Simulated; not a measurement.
## Si (model structure): convergence and level of theory in optics

How far do the settings move the optical read-outs of Si (model structure)? The structure is a model built here, which may or may not match a known phase.

Main program and level: unnamed code; DFT, PBE, plane-wave PAW, default files, scalar-relativistic, independent-particle optical response without local fields.

### 1. The structure

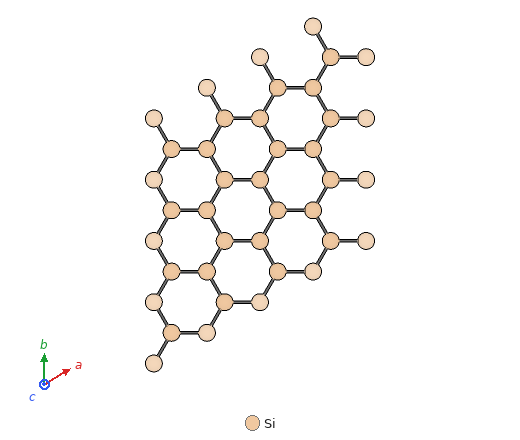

Start, viewed from above; silicon light orange. 3×3×1 cells are drawn. Some periodic images of atoms are drawn too.

The cell holds 2 atoms: 2 Si. Cell: a = 3.494 Å, b = 3.494 Å, c = 23.896 Å, α = 90.0°, β = 90.0°, γ = 60.0°. All C replaced by Si in a single layer of C. Vacuum lies along c. The height across the vacuum is the one that the program set for its solve, not the one typed.

### 2. Relaxation

Spectra hang on bond lengths, so the cell is first brought to its minimum.

This step: DFT, PBE, plane-wave PAW, default files, scalar-relativistic, relaxation.

input.yaml

```yaml
crystal:
  lattice:
    - [3.49375, 0.0, 0.0]
    - [1.746875, 3.02567626, 0.0]
    - [0.0, 0.0, 16.03395]
  atoms:
    - { symbol: Si, position: [0.0, 0.0, 0.49850251] }
    - { symbol: Si, position: [0.66666667, 0.66666667, 0.50149749] }
  periodic: [true, true, false]
kpoints:
  mp_grid: { grid: [9, 9, 1] }
scf:
  occupations: { method: fermi_dirac, width: 0.05 }
hamiltonian:
  xc: pbe
  pseudopotentials: { kind: paw }
output:
  forces: true
  stress: true
relax:
  f_tol: 0.02
  max_steps: 50
  cell: {}
```

The run is started by

```sh
> dft run input.yaml --threads 4 --pin off --max-ram 8192MiB --backend cpu --events-out ev --progress --plain --runs-dir out
```

Numbers of over 12 decimals in the logs are rounded to 6 here.

Log:

```text
[...]
--- Relaxed structure (8 steps of the walk, 7 accepted, 2 SCFs on fresh bases) ---
  F+E_penalty+E_count = -1270.33722516 eV   max|allowed force component| = 6.013e-6 eV/Å   (the final SCF, on the basis selected at the relaxed cell)
  cell:  # Å, volume = 309.6489 Å³
    - [3.868178, 0.0, 0]
    - [1.934089, 3.349940, 0]
    - [0, 0, 23.896042719142]
  atoms:
    - { symbol: Si, position: [-3.5569757499831755e-17, 1.156482248386155e-18, 0.326017] }
    - { symbol: Si, position: [0.666667, 0.666667, 0.344971] }
[key lines of the parts left out:]
SCF converged after 6 iterations
Free energy (F): -1270.337225 eV
Fermi energy:    -4.597696 eV
P = ½ c Tr σ = 0.0052 N/m
```

Run time: 4.4 s. Hardware: 4 threads of Arm Neoverse V2, shared host; peak memory 0.46 GiB.

With the open boundary the program solves in a cell lengthened to 23.9 Å along the normal; volumes below are of that cell.

Relaxation path:

| step | energy less that of the first step (eV) | largest force component (eV/Å) | volume (Å³) |
| --- | --- | --- | --- |
| 1 | 0.0000 | 0.2731 | 252.60 |
| 2 | -1.0687 | 0.2028 | 277.86 |
| 3 | -1.4632 | 0.1608 | 301.27 |
| 4 | -1.5330 | 0.1471 | 307.96 |
| 5 | -1.4125 | 0.9788 | 313.46 |
| 6 | -1.5429 | 0.0009 | 308.39 |
| 7 | -1.5430 | 0.0004 | 309.14 |
| 8* | -1.5484 | 0.0005 | 309.14 |
| 9 | -1.5484 | 0.0000 | 309.65 |
| 10* | -1.5484 | 0.0000 | 309.65 |

Relaxation steps marked * repeat the geometry before them on a plane-wave basis chosen anew for their cell, so energy and pressure can jump there. Relaxation step 5 was tried and not accepted.

Forces are held to the 12 operations that the run works with; a distortion that breaks them can't arise in this run.

| cell as run | before | after | change |
| --- | --- | --- | --- |
| a (Å) | 3.494 | 3.868 | +10.7 % |
| b (Å) | 3.494 | 3.868 | +10.7 % |

The atoms that moved most (Å, along periodic axes as changes of fractional coordinates times the final cell, across vacuum about the mean position):

| atom | dx | dy | dz | length |
| --- | --- | --- | --- | --- |
| Si1 | 0.000 | 0.000 | -0.202 | 0.202 |
| Si2 | 0.000 | 0.000 | 0.202 | 0.202 |

Final coordinates:

```cif
data_structure
_symmetry_space_group_name_H-M 'P 1'
_symmetry_Int_Tables_number 1
_cell_length_a 3.8682
_cell_length_b 3.8682
_cell_length_c 23.8960
_cell_angle_alpha 90.000
_cell_angle_beta 90.000
_cell_angle_gamma 60.000
_cell_volume 309.65
loop_
_atom_site_label
_atom_site_type_symbol
_atom_site_fract_x
_atom_site_fract_y
_atom_site_fract_z
_atom_site_occupancy
Si1 Si 0.00000 0.00000 0.32602 1
Si2 Si 0.66667 0.66667 0.34497 1
```

### 3. Spectrum

With the density converged, the vertical transitions are summed over the zone.

This step: DFT, PBE, plane-wave PAW, default files, scalar-relativistic, independent-particle optical response without local fields.

input.yaml

```yaml
crystal:
  lattice:
    - [3.868177995, 0.0, 0.0]
    - [1.9340889975, 3.34994041, 0.0]
    - [0.0, 0.0, 15.45]
  atoms:
    - { symbol: Si, position: [0.0, 0.0, 0.4853421531] }
    - { symbol: Si, position: [0.6666666667, 0.6666666667, 0.5146578469] }
kpoints:
  mp_grid: { grid: [11, 11, 1] }
scf:
  occupations: { method: fermi_dirac, width: 0.1 }
hamiltonian:
  xc: pbe
  pseudopotentials: { kind: paw }
output:
  optics:
    e_range: [0, 12]
    de: 0.05
    sigma: 0.05
    drude_damping: 0.1
    nscf_kmesh: { grid: [18, 18, 1] }
    bands: { spectra_wanted_up_to: 12 }
```

Log:

```text
[...]
Crystal: 2 atoms, lattice volume = 200.204 Å³
Basis set: ecut = 420 eV, 3939 PW (Γ)
Bands: 8, of which v1, the nominal top of the filled ones, is band 4 counted from 1 (3 counted from 0)
[...]
k-points: 16 of 121
[...]
SCF 1 converged in 7 iterations: F = -1270.342489 eV  dr2 = 8.24e-12
[...]
SCF converged after 7 iterations
Free energy (F): -1270.342489 eV
[...]
Fermi energy:    -2.388687 eV
[...]
(head of the table of spectra)
# intraband_term = drude
# n_periodic_directions = 2
# eps1_interband_at_0(xx yy zz xy xz yz) = 22.053762 22.053762 1.970546 0.000000 0.000000 0.000000
# eps1_interband_at_0_completed(xx yy zz) = 22.056027 22.056027 1.973216
# k_sum = mesh_cells
# eps2_relative_error = 0.0011
# drude_weight_relative_error = 0.0013
# eps1_interband_at_0_relative_error = 0.0037
# f_sum_interband_n_eff(xx yy zz) = 7.005513 7.005513 6.913613
# f_sum_interband_n_eff_momentum_only(xx yy zz) = 8.560016 8.560016 8.721173
# fermi_ev = -2.384049
# fermi_mp_grid = 18 18 1
# fermi_mp_shift = 0 0 0
# occupation_method = fermi_dirac
# smearing_width_ev = 1e-1
# drude_damping_ev = 1e-1
# drude_plasma_energy_squared_ev2(xx yy zz xy xz yz) = 0.531837 0.531837 0.000000 -0.000000 0.000000 0.000000
# drude_plasma_energy_ev(xx yy zz) = 0.729271 0.729271 0.000000
# f_sum_intraband_n_eff(xx yy zz) = 0.077221 0.077221 0.000000
# f_sum_n_eff(xx yy zz) = 7.082734 7.082734 6.913613 of n_electrons = 8.000000
```

Elapsed: 12 s, on 4 threads; peak memory 1.1 GiB.

Read-outs, printed or worked out from the files:

| Property | Result |
| --- | --- |
| strongest absorbance peak | 3.834 eV |
| peak absorbance | 31.16 % |
| bands summed | 41 |
| spectra valid up to | 19.41 eV |
| program's estimate of the k-sum error in Im epsilon | 0.11 % |
| electrons in the f-sum | 7.083 |

The absorbance of the free sheet, E ∥ x or y has structure finer than the step of the table below, so its rows give means over 1 eV, whole bins alone (the curve runs from 0.3 to 12 eV). Peaks (eV: height): 1.6: 11.4, 3.9: 30.9.

The absorbance of the free sheet, E ∥ x or y by photon energy; means over each step:

| photon energy (eV) | absorbance of the free sheet, E ∥ x or y (%) |
| --- | --- |
| 1 | 3.73 |
| 2 | 4.63 |
| 3 | 2.07 |
| 4 | 17.4 |
| 5 | 8.38 |
| 6 | 4.63 |
| 7 | 2.68 |
| 8 | 1.73 |
| 9 | 1.15 |
| 10 | 1.03 |
| 11 | 0.741 |

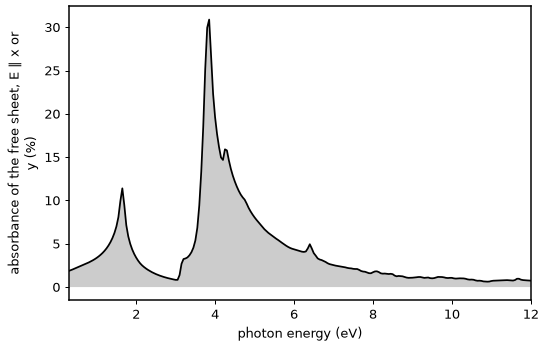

Absorbance of the free sheet, E ∥ x or y against photon energy.

### 4. Cutoff, 300 eV

The plane-wave cutoff bounds the basis of the wave functions.

Edit input.yaml of step 3 so:

```diff
@@ -15,2 +15,4 @@
   pseudopotentials: { kind: paw }
+basis:
+  ecutwfc: 300
 output:
```

Log:

```text
Warning: basis.ecutwfc = 300 eV is below the records' recommended 420 eV, and the density's cutoff is lower with it unless basis.ecutrho_ratio is high enough to keep the records' density cutoff: compare with a run at a higher cutoff
[...]
Crystal: 2 atoms, lattice volume = 200.204 Å³
Basis set: ecut = 300 eV, 2419 PW (Γ)
Bands: 8, of which v1, the nominal top of the filled ones, is band 4 counted from 1 (3 counted from 0)
[...]
k-points: 16 of 121
[...]
SCF 1 converged in 7 iterations: F = -1270.310188 eV  dr2 = 9.25e-12
[...]
SCF converged after 7 iterations
Free energy (F): -1270.310188 eV
[...]
Fermi energy:    -2.385835 eV
[...]
(head of the table of spectra)
# intraband_term = drude
# n_periodic_directions = 2
[...]
# eps1_interband_at_0_completed(xx yy zz) = 22.073910 22.073910 1.974246
# k_sum = mesh_cells
# eps2_relative_error = 0.0012
# drude_weight_relative_error = 0.0013
# eps1_interband_at_0_relative_error = 0.0037
# f_sum_interband_n_eff(xx yy zz) = 7.017278 7.017278 6.925284
# f_sum_interband_n_eff_momentum_only(xx yy zz) = 8.559705 8.559705 8.722771
# fermi_ev = -2.381342
# fermi_mp_grid = 18 18 1
# fermi_mp_shift = 0 0 0
# occupation_method = fermi_dirac
# smearing_width_ev = 1e-1
# drude_damping_ev = 1e-1
[...]
# drude_plasma_energy_ev(xx yy zz) = 0.729641 0.729641 0.000000
# f_sum_intraband_n_eff(xx yy zz) = 0.077299 0.077299 0.000000
# f_sum_n_eff(xx yy zz) = 7.094578 7.094578 6.925284 of n_electrons = 8.000000
```

It took 9 s on 4 threads; peak memory 0.94 GiB.

This step gave:

* strongest absorbance peak: 3.832 eV
* peak absorbance: 31.14 %
* spectra valid up to: 19.40 eV
* program's estimate of the k-sum error in Im epsilon: 0.12 %
* electrons in the f-sum: 7.095

The absorbance of the free sheet has structure finer than the step of the table below, so its rows give means over 0.5 eV, whole bins alone (the curve runs from 0.3 to 12 eV). Peaks (eV: height): base run 1.65: 11.4, 3.85: 30.9; cutoff, 300 eV 1.65: 11.4, 3.85: 30.8.

The runs together. Table of absorbance of the free sheet by photon energy; means over each step:

| photon energy (eV) | base run (%) | cutoff, 300 eV (%) |
| --- | --- | --- |
| 1.0 | 3.45 | 3.45 |
| 1.5 | 7.36 | 7.37 |
| 2.0 | 3.77 | 3.78 |
| 2.5 | 1.54 | 1.55 |
| 3.0 | 1.50 | 1.53 |
| 3.5 | 8.34 | 8.44 |
| 4.0 | 21.3 | 21.3 |
| 4.5 | 12.6 | 12.6 |
| 5.0 | 8.18 | 8.18 |
| 5.5 | 5.76 | 5.77 |
| 6.0 | 4.40 | 4.40 |
| 6.5 | 3.87 | 3.87 |
| 7.0 | 2.58 | 2.58 |
| 7.5 | 2.10 | 2.10 |
| 8.0 | 1.70 | 1.70 |
| 8.5 | 1.41 | 1.41 |
| 9.0 | 1.12 | 1.12 |
| 9.5 | 1.09 | 1.09 |
| 10.0 | 1.04 | 1.04 |
| 10.5 | 0.851 | 0.850 |
| 11.0 | 0.700 | 0.701 |
| 11.5 | 0.824 | 0.824 |

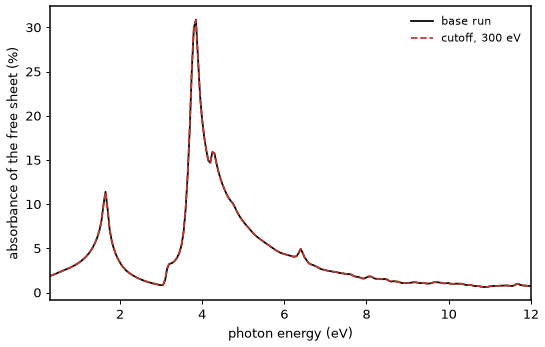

Absorbance of the free sheet against photon energy.

The strongest peak stays at 3.83 eV, in 73 % of the base run's time.

### 5. Coarser mesh, 9×9×1

A change of the response mesh tests the sum over the zone.

Edit input.yaml of step 4 so:

```diff
@@ -15,4 +15,2 @@
   pseudopotentials: { kind: paw }
-basis:
-  ecutwfc: 300
 output:
@@ -23,3 +21,3 @@
     drude_damping: 0.1
-    nscf_kmesh: { grid: [18, 18, 1] }
+    nscf_kmesh: { grid: [9, 9, 1] }
     bands: { spectra_wanted_up_to: 12 }
```

Log:

```text
[...]
Crystal: 2 atoms, lattice volume = 200.204 Å³
Basis set: ecut = 420 eV, 3939 PW (Γ)
Bands: 8, of which v1, the nominal top of the filled ones, is band 4 counted from 1 (3 counted from 0)
[...]
k-points: 16 of 121
[...]
SCF 1 converged in 7 iterations: F = -1270.342489 eV  dr2 = 8.24e-12
[...]
SCF converged after 7 iterations
Free energy (F): -1270.342489 eV
[...]
Fermi energy:    -2.388687 eV
[...]
(head of the table of spectra)
# intraband_term = drude
# n_periodic_directions = 2
[...]
# eps1_interband_at_0_completed(xx yy zz) = 22.057701 22.057701 1.973230
# k_sum = mesh_cells
# eps2_relative_error = 0.0043
# drude_weight_relative_error = 0.0013
# eps1_interband_at_0_relative_error = 0.0037
# f_sum_interband_n_eff(xx yy zz) = 7.005205 7.005205 6.913279
# f_sum_interband_n_eff_momentum_only(xx yy zz) = 8.566009 8.566009 8.720763
# fermi_ev = -2.384076
# fermi_mp_grid = 9 9 1
# fermi_mp_shift = 0 0 0
# occupation_method = fermi_dirac
# smearing_width_ev = 1e-1
# drude_damping_ev = 1e-1
[...]
# drude_plasma_energy_ev(xx yy zz) = 0.729235 0.729235 0.000000
# f_sum_intraband_n_eff(xx yy zz) = 0.077213 0.077213 0.000000
# f_sum_n_eff(xx yy zz) = 7.082419 7.082419 6.913279 of n_electrons = 8.000000
```

Wall time 4.9 s (4 threads); peak memory 0.89 GiB.

Numbers from this step:

- strongest absorbance peak: 3.834 eV
- peak absorbance: 31.16 %
- spectra valid up to: 19.43 eV
- program's estimate of the k-sum error in Im epsilon: 0.43 %
- electrons in the f-sum: 7.082

The absorbance of the free sheet has structure finer than the step of the table below, so its rows give means over 1 eV, whole bins alone (the curve runs from 0.3 to 12 eV). Peaks (eV: height): base run 1.6: 11.4, 3.9: 30.9; coarser mesh, 9×9×1 1.6: 11.4, 3.9: 30.9.

The runs together. Absorbance of the free sheet against photon energy; means over each step:

| photon energy (eV) | base run (%) | coarser mesh, 9×9×1 (%) |
| --- | --- | --- |
| 1 | 3.73 | 3.73 |
| 2 | 4.63 | 4.63 |
| 3 | 2.07 | 2.07 |
| 4 | 17.4 | 17.4 |
| 5 | 8.38 | 8.38 |
| 6 | 4.63 | 4.63 |
| 7 | 2.68 | 2.68 |
| 8 | 1.73 | 1.73 |
| 9 | 1.15 | 1.15 |
| 10 | 1.03 | 1.03 |
| 11 | 0.741 | 0.741 |

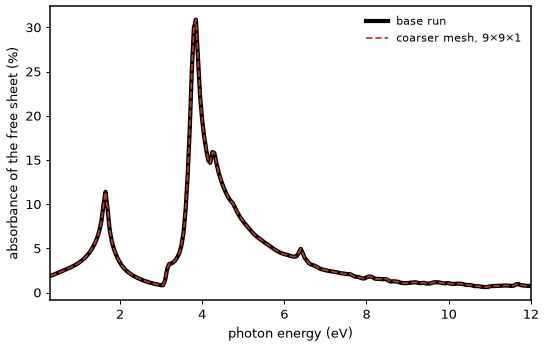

Absorbance of the free sheet against photon energy.

The strongest peak stays at 3.83 eV, in 40 % of the base run's time.

### 6. One more variant

In this try the input is made faulty on purpose, to show what that does.

Edit input.yaml of step 5 so:

```diff
@@ -12,2 +12,3 @@
   occupations: { method: fermi_dirac, width: 0.1 }
+  max_iter: 60
 hamiltonian:
@@ -21,3 +22,4 @@
     drude_damping: 0.1
-    nscf_kmesh: { grid: [9, 9, 1] }
+    nscf_kmesh: { grid: [18, 18, 1] }
     bands: { spectra_wanted_up_to: 12 }
+    scheme: voigt
```

Log:

```text
Error: YAML parse error: error: line 25 column 5: unknown variant `voigt`, expected one of fermi_dirac, gaussian, methfessel_paxton
  --> <input>:25:5
   |
23 |     nscf_kmesh: { grid: [18, 18, 1] }
24 |     bands: { spectra_wanted_up_to: 12 }
25 |     scheme: voigt
   |     ^ unknown variant `voigt`, expected one of fermi_dirac, gaussian, methfessel_paxton
```

Run time: 0.02 s. Hardware: 4 threads; peak memory 0.023 GiB.

The run ended with an error.

The program's message: “Error: YAML parse error: error: line 25 column 5: unknown variant `voigt`, expected one of fermi_dirac, gaussian, methfessel_paxton”

The change that led to it: output.optics.scheme = "voigt".

The base run's input doesn't have this fault.

### 7. Functional PBEsol

Another local or semilocal functional on the same cell shows how much of the result is the choice of functional.

This step: DFT, PBEsol, plane-wave PAW, default files, scalar-relativistic, independent-particle optical response without local fields.

Edit input.yaml of step 6 so:

```diff
@@ -12,5 +12,4 @@
   occupations: { method: fermi_dirac, width: 0.1 }
-  max_iter: 60
 hamiltonian:
-  xc: pbe
+  xc: pbesol
   pseudopotentials: { kind: paw }
@@ -24,2 +23 @@
     bands: { spectra_wanted_up_to: 12 }
-    scheme: voigt
```

Log:

```text
[...]
Crystal: 2 atoms, lattice volume = 200.204 Å³
Basis set: ecut = 420 eV, 3939 PW (Γ)
Bands: 8, of which v1, the nominal top of the filled ones, is band 4 counted from 1 (3 counted from 0)
[...]
k-points: 16 of 121
[...]
SCF 1 converged in 8 iterations: F = -1241.545865 eV  dr2 = 2.70e-12
[...]
SCF converged after 8 iterations
Free energy (F): -1241.545865 eV
[...]
Fermi energy:    -2.441677 eV
[...]
(head of the table of spectra)
# intraband_term = drude
# n_periodic_directions = 2
[...]
# eps1_interband_at_0_completed(xx yy zz) = 22.165541 22.165541 1.969936
# k_sum = mesh_cells
# eps2_relative_error = 0.0011
# drude_weight_relative_error = 0.0013
# eps1_interband_at_0_relative_error = 0.0037
# f_sum_interband_n_eff(xx yy zz) = 7.005851 7.005851 6.916107
# f_sum_interband_n_eff_momentum_only(xx yy zz) = 8.571858 8.571858 8.733008
# fermi_ev = -2.436792
# fermi_mp_grid = 18 18 1
# fermi_mp_shift = 0 0 0
# occupation_method = fermi_dirac
# smearing_width_ev = 1e-1
# drude_damping_ev = 1e-1
[...]
# drude_plasma_energy_ev(xx yy zz) = 0.729998 0.729998 0.000000
# f_sum_intraband_n_eff(xx yy zz) = 0.077375 0.077375 0.000000
# f_sum_n_eff(xx yy zz) = 7.083226 7.083226 6.916107 of n_electrons = 8.000000
```

Run time: 12 s. Hardware: 4 threads; peak memory 1.1 GiB.

This step gave:

* strongest absorbance peak: 3.780 eV
* peak absorbance: 30.74 %
* spectra valid up to: 19.46 eV
* program's estimate of the k-sum error in Im epsilon: 0.11 %
* electrons in the f-sum: 7.083

(Continued in part 2 of 2.)

[Logs are printed without paths, hosts, clocks, repeated set-up lines and the standing remarks that a program may print on its own settings, such as how far it seeks lower states.]

[Hosts, paths, dates, database ids (printed as entryN), source tags and the programs' standing remarks are cut or masked in the printed files.]
